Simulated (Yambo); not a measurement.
# SrTiO₃: absorption with the interaction of electron and hole

Tausonite (SrTiO₃), space group Pm3̄m (No. 221); a = 3.905 Å. Yambo solved the Bethe–Salpeter equation on PBE bands, whose empty ones were raised by 1.63 eV, with 10 filled and 10 empty bands (spin–orbit coupling is included, and each band holds one electron). The dashed curve leaves the interaction of electron and hole out. All lines were widened by a Gaussian of 0.67 eV.

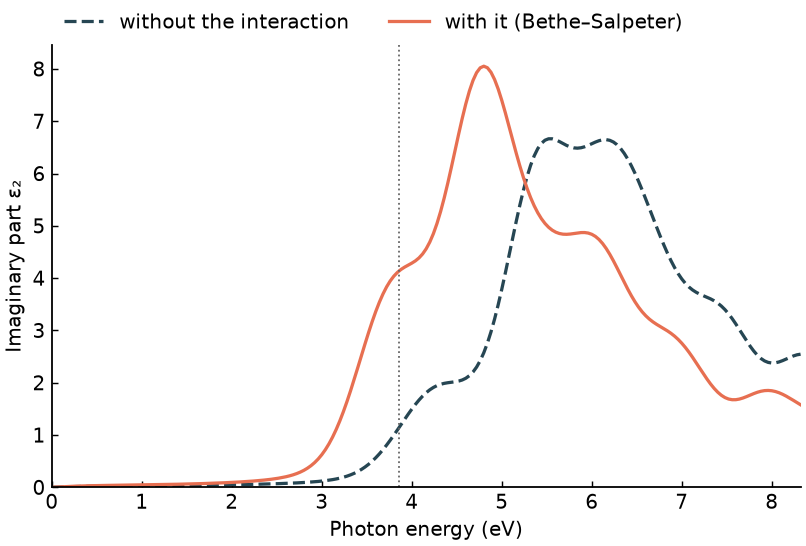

The dotted line marks the smallest vertical gap on the mesh, 3.86 eV. The run's lowest bright exciton lies at 3.60 eV, 0.26 eV below that gap: an electron and a hole bound to each other. The wide lines of the plot merge it with its neighbours. The interaction adds strength to the first part of the spectrum.

On a mesh of 6 × 6 × 6 k-points a binding energy isn't settled, but the trend is clear. All energies rest on the gap that was put in, which can be off by over 1 eV. Only the bands nearest the gap take part, so both curves lack strength, most of all at high energy.

Values given without a source come from calculations.

Cost of the run (Yambo, BSE, from stored screening, PBE, spin-orbit, SrTiO3, 5 atoms, k-mesh 6×6×6, cutoff 76 Ry, 10 empty bands): 9.1 min of wall time on 2 MPI ranks × 2 threads of Arm Neoverse V2, shared host. The earlier runs whose files it reads are not counted.
